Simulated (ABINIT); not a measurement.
System: PtSe$_{2}$.

```
Pt Se
1.0
     3.72400    0.00000    0.00000
    -1.86200    3.22508    0.00000
     0.00000    0.00000    5.16324
Pt Se
1 2
Direct
  0.00000 0.00000 0.00000
  0.66667 0.33333 0.75000
  0.33333 0.66667 0.25000
```

Space group P-3m1; not relaxed (largest force 0.4 eV/Å); computed pressure about 6 GPa in this cell.

Computed with Kohn-Sham DFT of a periodic cell, PBE, JTH PAW PBE v2.0 in ABINIT 10.8.3.

### Predict the valence pseudo-density between the atoms.

Pt–Se (2.51 Å): the density is about 0.56 e/Å³ at the midpoint.

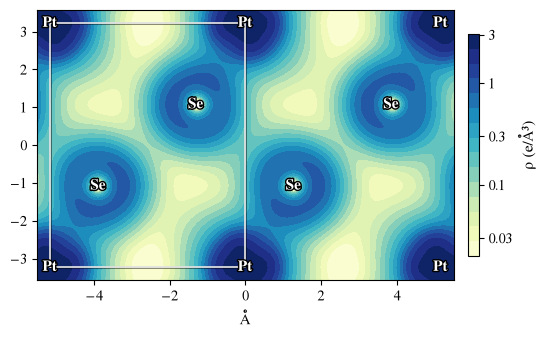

Computed valence pseudo-density on the (110) plane of the conventional cell. 

Timing: the PBE single point behind this (3 atoms in its input) took 40 s (wall time) on one thread of Arm Neoverse V1. Command: `abinit run.abi > log 2>&1`. The host was shared with other jobs, which can slow a run.
